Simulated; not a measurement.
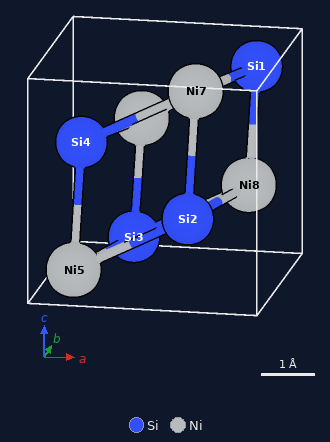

*The structure (ball-and-stick view of the cell of the calculation, seen slightly off an axis; atoms are numbered from 1 in the order of the input). An atom can appear more than once, as a periodic image.*

## Single-point calculation, with input and output: NiSi

NiSi (P2₁2₁2₁, 8 atoms in the cell), computed with DFT r2SCAN, scalar-relativistic, plane waves, PAW, no spin polarisation.

The structure derives from an entry of the Crystallography Open Database. It belongs to a series of runs on one base structure; here: mode 4 (121.9 1/cm) frozen in, largest displacement +0.200 A. Figures and captions count atoms from 1; the log counts them from 0 in places.

The program's output
```
Engine: dft, x86_64-unknown-linux-gnu
Pseudopotentials: kind: paw
Pseudopotential: Si, paw, valence charge 4, recommended cutoff 500 eV (meta_gga), Si.paw
Pseudopotential: Ni, paw, valence charge 18, recommended cutoff 500 eV (meta_gga), Ni.paw
Functional definition: r2SCAN
  parameter k0 = 0.174
  parameter k1 = 0.065
  parameter a1 = 4.9479
  exchange = r2scan_x(k0 = k0, k1 = k1, a1 = a1)
  correlation = r2scan_c
Crystal: 8 atoms, lattice volume = 89.004 Å³
Basis set: ecut = 500 eV, 2301 PW (Γ), exchange–correlation on 144×144×144 points (64 copies of the dense FFT grid, shifted against one another)
Bands: 53, of which v1, the nominal top of the filled ones, is band 44 counted from 1 (43 counted from 0)
Symmetry: 4 space group operations
Space group: P212121 (ITA 19), of the structure as read, at distance tolerance 4.5e-5 Å
k-points: 216 of 1000 (time reversal used)
Non-local potential: Si, projectors of the file, l = 0: 2, l = 1: 2, l = 2: 2
Non-local potential: Ni, projectors of the file, l = 0: 3, l = 1: 2, l = 2: 3, l = 3: 1
PAW form: soft (Blöchl's): semilocal exchange-correlation on the pseudo side does not see the compensation charge
PAW frozen core: Si, regenerated for the run's functional (the file was generated under x = pbe(κ = 0.804, μ = 0.2195149727645171), c = pbe(β = 0.06672455060314922))
PAW frozen core: Ni, regenerated for the run's functional (the file was generated under x = pbe(κ = 0.804, μ = 0.2195149727645171), c = pbe(β = 0.06672455060314922))
PAW one-centre angular grid: Si, 302 points (default); XC on 160 Gauss nodes
PAW one-centre angular grid: Ni, 590 points (default); XC on 160 Gauss nodes
Initial density: superposition of atomic densities (neutral atoms: chi_scale 0, normalization atom), corrected by the library's trained network
Initial wavefunctions: pseudopotential atomic-orbital guess
Functional: x = r2scan, c = r2scan; τ floored in thin density (d = 2e-4 eV/Å³)
SCF iter   1: F=—  HF=-25939.817712 eV  |F-HF|=—  |Δ(HF+E_count)|=         —  Δρ=2.74e-2  dr2=5.48e-1  dr2_τ=2.47e-1  ethr=1.77e-3  ⟨swp⟩=7.2  Hψ=45452  notcnv=0
preconditioner: auto → Kerker (q_TF=auto, 2.723 Å⁻¹)  [metal: Δε(μ)=0.004 eV  Ē_g=7.738 eV  σ=0.150 eV  W_gap=0.02  n_scr=26 (ndim 8)  ℏωp=29.5 eV  f_vac=0.000  D(μ)=2.22/eV (n_scr^D=18)]
SCF iter   2: F=—  HF=-25940.104815 eV  |F-HF|=—  |Δ(HF+E_count)|=   2.87e-1  Δρ=1.88e-2  dr2=1.54e-1  dr2_τ=2.95e-3  ethr=6.22e-4  ⟨swp⟩=2.0  Hψ=20545  notcnv=0  defer=541
SCF iter   3: F=—  HF=-25940.071985 eV  |F-HF|=—  |Δ(HF+E_count)|=   3.28e-2  Δρ=8.19e-3  dr2=5.18e-2  dr2_τ=1.51e-4  ethr=1.75e-4  ⟨swp⟩=2.7  Hψ=21021  notcnv=0  defer=541
SCF iter   4: F=—  HF=-25940.065009 eV  |F-HF|=—  |Δ(HF+E_count)|=   6.98e-3  Δρ=2.20e-3  dr2=2.86e-3  dr2_τ=5.09e-5  ethr=5.89e-5  ⟨swp⟩=2.1  Hψ=15668  notcnv=0  defer=539
SCF iter   5: F=—  HF=-25940.064840 eV  |F-HF|=—  |Δ(HF+E_count)|=   1.69e-4  Δρ=9.61e-4  dr2=5.36e-4  dr2_τ=1.24e-5  ethr=3.25e-6  ⟨swp⟩=2.0  Hψ=17732  notcnv=0  defer=537
SCF iter   6: F=—  HF=-25940.064771 eV  |F-HF|=—  |Δ(HF+E_count)|=   6.89e-5  Δρ=5.96e-4  dr2=1.59e-4  dr2_τ=8.56e-7  ethr=6.09e-7  ⟨swp⟩=2.0  Hψ=17076  notcnv=0  defer=537
SCF iter   7: F=—  HF=-25940.064781 eV  |F-HF|=—  |Δ(HF+E_count)|=   1.03e-5  Δρ=2.05e-4  dr2=1.75e-5  dr2_τ=1.66e-7  ethr=1.81e-7  ⟨swp⟩=1.0  Hψ=11213  notcnv=0  defer=537
SCF iter   8: F=—  HF=-25940.064792 eV  |F-HF|=—  |Δ(HF+E_count)|=   1.14e-5  Δρ=4.63e-5  dr2=1.37e-6  dr2_τ=1.10e-8  ethr=1.99e-8  ⟨swp⟩=2.5  Hψ=19388  notcnv=0  defer=537
SCF iter   9: F=—  HF=-25940.064793 eV  |F-HF|=—  |Δ(HF+E_count)|=   1.03e-8  Δρ=2.07e-5  dr2=2.15e-7  dr2_τ=1.44e-9  ethr=1.56e-9  ⟨swp⟩=2.6  Hψ=17923  notcnv=0  defer=537
SCF iter  10: F=-25940.064793 eV  HF=-25940.064793 eV  |F-HF|=3.56e-9  |Δ(HF+E_count)|=   1.42e-8  Δρ=3.02e-6  dr2=6.31e-9  dr2_τ=3.26e-11  ethr=1.14e-10  ⟨swp⟩=13.6  Hψ=86061  notcnv=0
SCF 1 converged in 10 iterations: F = -25940.064793 eV  dr2 = 6.31e-9
  greatest PAW one-centre occupation: 1.001 electrons in one spin orbital (limit 2), on the Ni atom at site 6 (counted from 0), in its partial waves of l = 1
```

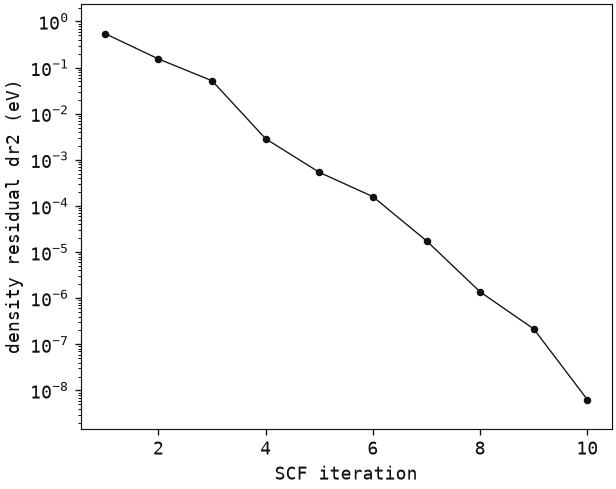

*Convergence of the self-consistent field: density residual dr2 against the SCF iteration.*

The residual falls at every step.

```
SCF converged after 10 iterations
Free energy (F): -25940.064793 eV
Harris-Foulkes:  -25940.064793 eV  (|F-HF|=3.56e-9)
Internal energy: -25940.039217 eV  (E = F + TS)
E sigma→0 (E₀):  -25940.052005 eV
Entropy (-TS):   -0.025576 eV (-3.197 meV/atom)
Fermi energy:    16.869824 eV
--- Per-component energies (eV) ---
  E_band       = -1250.120129
  E_kinetic    = 1319.884493
  E_local      = -17269.879547  (includes V_loc(G=0)·N_el)
  E_nonlocal   = 2663.087264
  E_hartree    = 7473.764961
  E_xc         = -532.009874
  E_vxc        = -685.788092  (∫ρ·V_xc dr)
  E_paw        = -8663.656986  (= ΣΔE_a)
  E_vpaw       = -2269.835071  (= ΣTr[D̂ρ^β])
  E_aug_tail   = 0.000943  (compensation charges beyond the density's cutoff)
  E_vtau       = 44.893120  (kinetic-family band-sum trace: ∫τ·v_τ [+ j·A + Jᵃ·Aᵃ] dr)
  E_ewald      = -10929.724466
  E_core_change = -1.506006  (= ΣΔE_core)
  E_smearing   = -0.025576  (= −TS)
  E_closure    = -0.000000  (closes the sum)
  Σ components = -25940.064793   (vs F -25940.064793, Δ=0.00e0)
--- Forces (eV/Å), atoms counted from 1 ---
  atom   1  Si     0.16376617     0.12699411    -0.06441483
  atom   2  Si    -0.16376617    -0.12699411    -0.06441483
  atom   3  Si     0.16376617    -0.12699411     0.06441483
  atom   4  Si    -0.16376617     0.12699411     0.06441483
  atom   5  Ni    -0.07238899    -0.59334314     0.54020116
  atom   6  Ni     0.07238899     0.59334314     0.54020116
  atom   7  Ni    -0.07238899     0.59334314    -0.54020116
  atom   8  Ni     0.07238899    -0.59334314    -0.54020116
  max |Σ_I F_I| component: 2.78e-17 eV/Å
--- Stress (GPa, compression-positive) ---
        0.208497       0.000000       0.000000
        0.000000       7.035031       0.000000
        0.000000       0.000000      -0.592764
  P = ⅓ Tr σ = 2.2169 GPa (22.169 kbar)
--- Band table (eV; the first three rows and the last of 216) ---
  k-point 0: bands = ["-91.0433", "-91.0398", "-91.0340", "-91.0325", "-50.0832", "-50.0819", "-50.0597", "-50.0486", "-50.0147", "-50.0012", "-49.9980", "-49.9889", "-49.8863", "-49.8858", "-49.8406", "-49.8343", "1.6890", "7.1566", "7.4927", "7.9255", "9.9750", "10.2038", "10.2512", "11.7264", "11.9386", "12.0895", "12.2241", "12.5180", "12.7495", "12.8173", "12.9916", "13.0774", "13.2444", "13.2543", "13.3102", "14.3245", "14.3293", "14.3659", "14.4636", "14.5650", "14.8544", "15.2386", "15.5701", "17.6908", "17.7144", "18.0323", "18.4178", "18.6228", "18.6254", "18.7805", "19.6366", "20.8860", "21.3657"]
  k-point 1: bands = ["-91.0432", "-91.0399", "-91.0339", "-91.0325", "-50.0832", "-50.0819", "-50.0593", "-50.0488", "-50.0144", "-50.0016", "-49.9978", "-49.9891", "-49.8862", "-49.8858", "-49.8404", "-49.8344", "1.7663", "6.7689", "7.5478", "8.1337", "9.7521", "10.2454", "10.5992", "11.3983", "11.7635", "12.2297", "12.4280", "12.6327", "12.7057", "12.7106", "13.0153", "13.0394", "13.2346", "13.3024", "13.3977", "14.2702", "14.3133", "14.3475", "14.4631", "14.6052", "14.8746", "15.3468", "15.5267", "17.2537", "17.5463", "17.6993", "18.2641", "18.7652", "18.8433", "19.1892", "19.7588", "20.9287", "21.1611"]
  k-point 2: bands = ["-91.0429", "-91.0401", "-91.0338", "-91.0326", "-50.0832", "-50.0821", "-50.0585", "-50.0495", "-50.0136", "-50.0028", "-49.9971", "-49.9896", "-49.8861", "-49.8858", "-49.8399", "-49.8348", "1.9967", "6.0080", "7.7105", "8.4638", "9.6069", "10.3486", "10.7858", "11.2396", "11.3892", "12.4097", "12.4740", "12.4957", "12.6596", "12.9436", "13.0011", "13.0424", "13.2805", "13.3098", "13.5585", "14.1174", "14.2805", "14.3139", "14.4737", "14.5486", "14.9614", "15.3960", "15.7385", "16.7706", "17.1079", "17.3636", "17.8361", "18.8457", "19.0793", "19.9157", "20.2012", "20.9244", "21.3367"]
  k-point 215: bands = ["-91.0374", "-91.0374", "-91.0374", "-91.0374", "-50.0700", "-50.0700", "-50.0700", "-50.0700", "-50.0007", "-50.0007", "-50.0007", "-50.0007", "-49.8603", "-49.8603", "-49.8603", "-49.8603", "6.1571", "6.1571", "6.1571", "6.1571", "8.6126", "8.6126", "8.6126", "8.6126", "12.4623", "12.4623", "12.4623", "12.4623", "12.8046", "12.8046", "12.8046", "12.8046", "13.9807", "13.9807", "13.9807", "13.9807", "14.2325", "14.2325", "14.2325", "14.2325", "15.0250", "15.0250", "15.0250", "15.0250", "21.4828", "21.4828", "21.4828", "21.4828", "21.9370", "21.9370", "21.9370", "21.9370", "23.6533"]
```

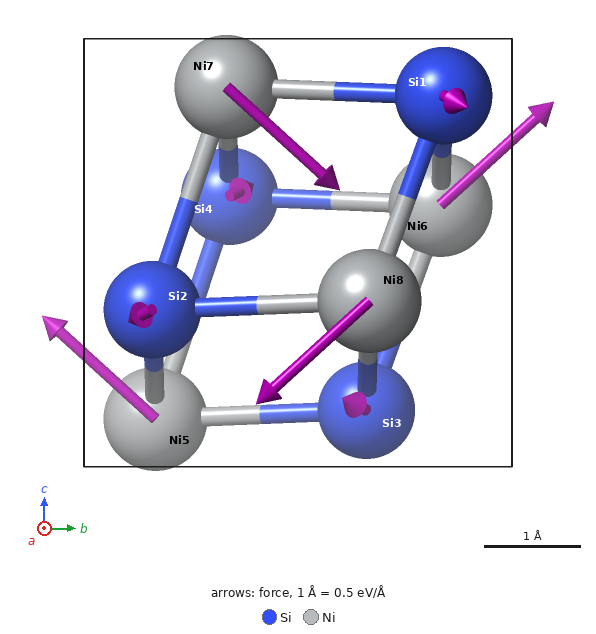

*Forces on the atoms as pink arrows (ball-and-stick view of the cell of the calculation, along the a axis; atoms are numbered from 1 in the order of the input).*

The largest act on all 4 Ni atoms (0.81 eV/Å). The geometry is not a stationary point of this energy.

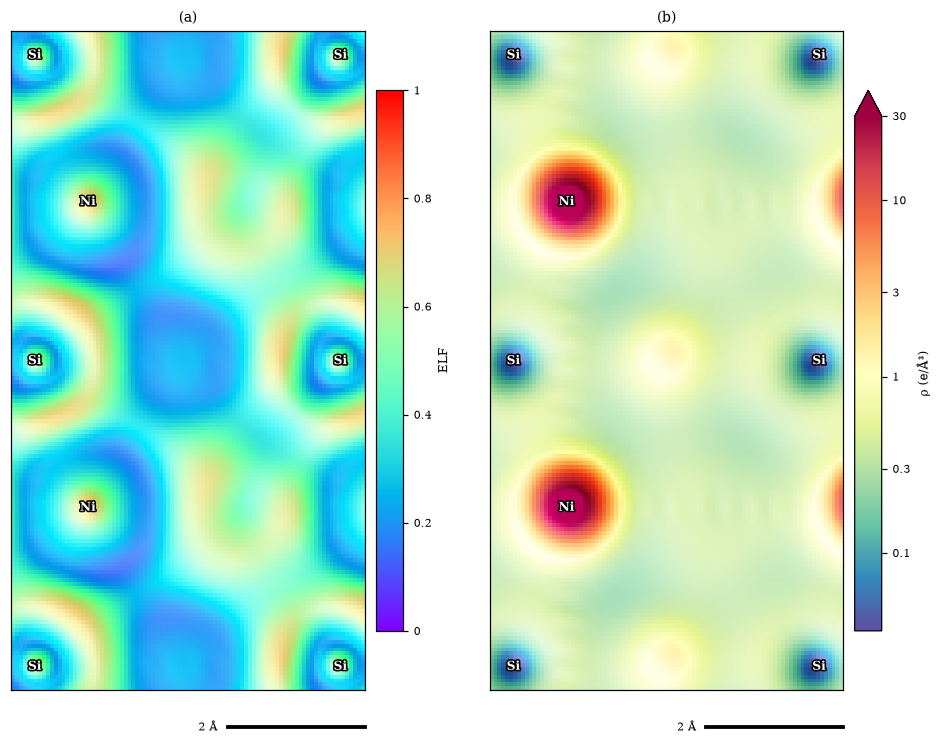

*(a) ELF; (b) valence pseudo-density on the (100) plane of the conventional cell.*

The section cuts through Si and Ni sites. Si–Ni (2.28 Å): ρ is about 0.51 e/Å³ halfway; the ELF peaks at about 0.70 between the atoms. Si–Ni (2.45 Å): ρ is about 0.39 e/Å³ halfway; the ELF is about 0.45 at the midpoint. Away from the nuclei the density in this plane falls to 0.2 e/Å³ at its lowest. The strong features right at Ni lie inside the PAW spheres (semicore, d or f shells) and say nothing about bonding. In a PAW calculation such maps are meaningful between the atoms, not at the nuclei.

This output came from the following input.

Input file
```yaml
crystal:
  lattice:
    - [4.4648149096, 0.0, 0.0]
    - [0.0, 4.4648149096, 0.0]
    - [0.0, 0.0, 4.4648149096]
  atoms:
    - { symbol: Si, position: [0.8330038237, 0.8402324296, 0.8675269112] }
    - { symbol: Si, position: [0.6669961763, 0.1597675704, 0.3675269112] }
    - { symbol: Si, position: [0.3330038237, 0.6597675704, 0.1324730888] }
    - { symbol: Si, position: [0.1669961763, 0.3402324296, 0.6324730888] }
    - { symbol: Ni, position: [0.167012549, 0.167012549, 0.1121504821] }
    - { symbol: Ni, position: [0.332987451, 0.832987451, 0.6121504821] }
    - { symbol: Ni, position: [0.667012549, 0.332987451, 0.8878495179] }
    - { symbol: Ni, position: [0.832987451, 0.667012549, 0.3878495179] }
basis:
  ecutwfc: 500
kpoints:
  mp_grid: { grid: [10, 10, 10] }
hamiltonian:
  xc: r2scan
scf:
  occupations: { method: gaussian, width: 0.15 }
output:
  forces: true
  stress: true
  eigenvalues: true
  write_density: true
  write_potential: true
  elf: true
  volumetric_format: npy
```

Launch command:
```bash
dft run input.yaml --threads 2 --pin off --max-ram 5120MiB --backend cpu --events-out ev --progress --plain --runs-dir out
```

Summary

```csv
quantity,value
outcome,converged
space group (tolerance 0.01 Å),P2₁2₁2₁ (19)
electrons treated,88
free energy,−25940.0648 eV
Fermi energy,16.870 eV
gap on the k-point mesh,none (metallic)
pressure,2.22 GPa
largest force (length of the vector),0.806 eV/Å
hardware,"2 threads of AMD EPYC (Zen 5), 32 GiB of memory available, shared host"
wall time,59 s (CPU time 1.9 min)
peak memory,1.2 GiB
```

Remarks

The run has no spin polarisation, so a magnetic state may lie lower.
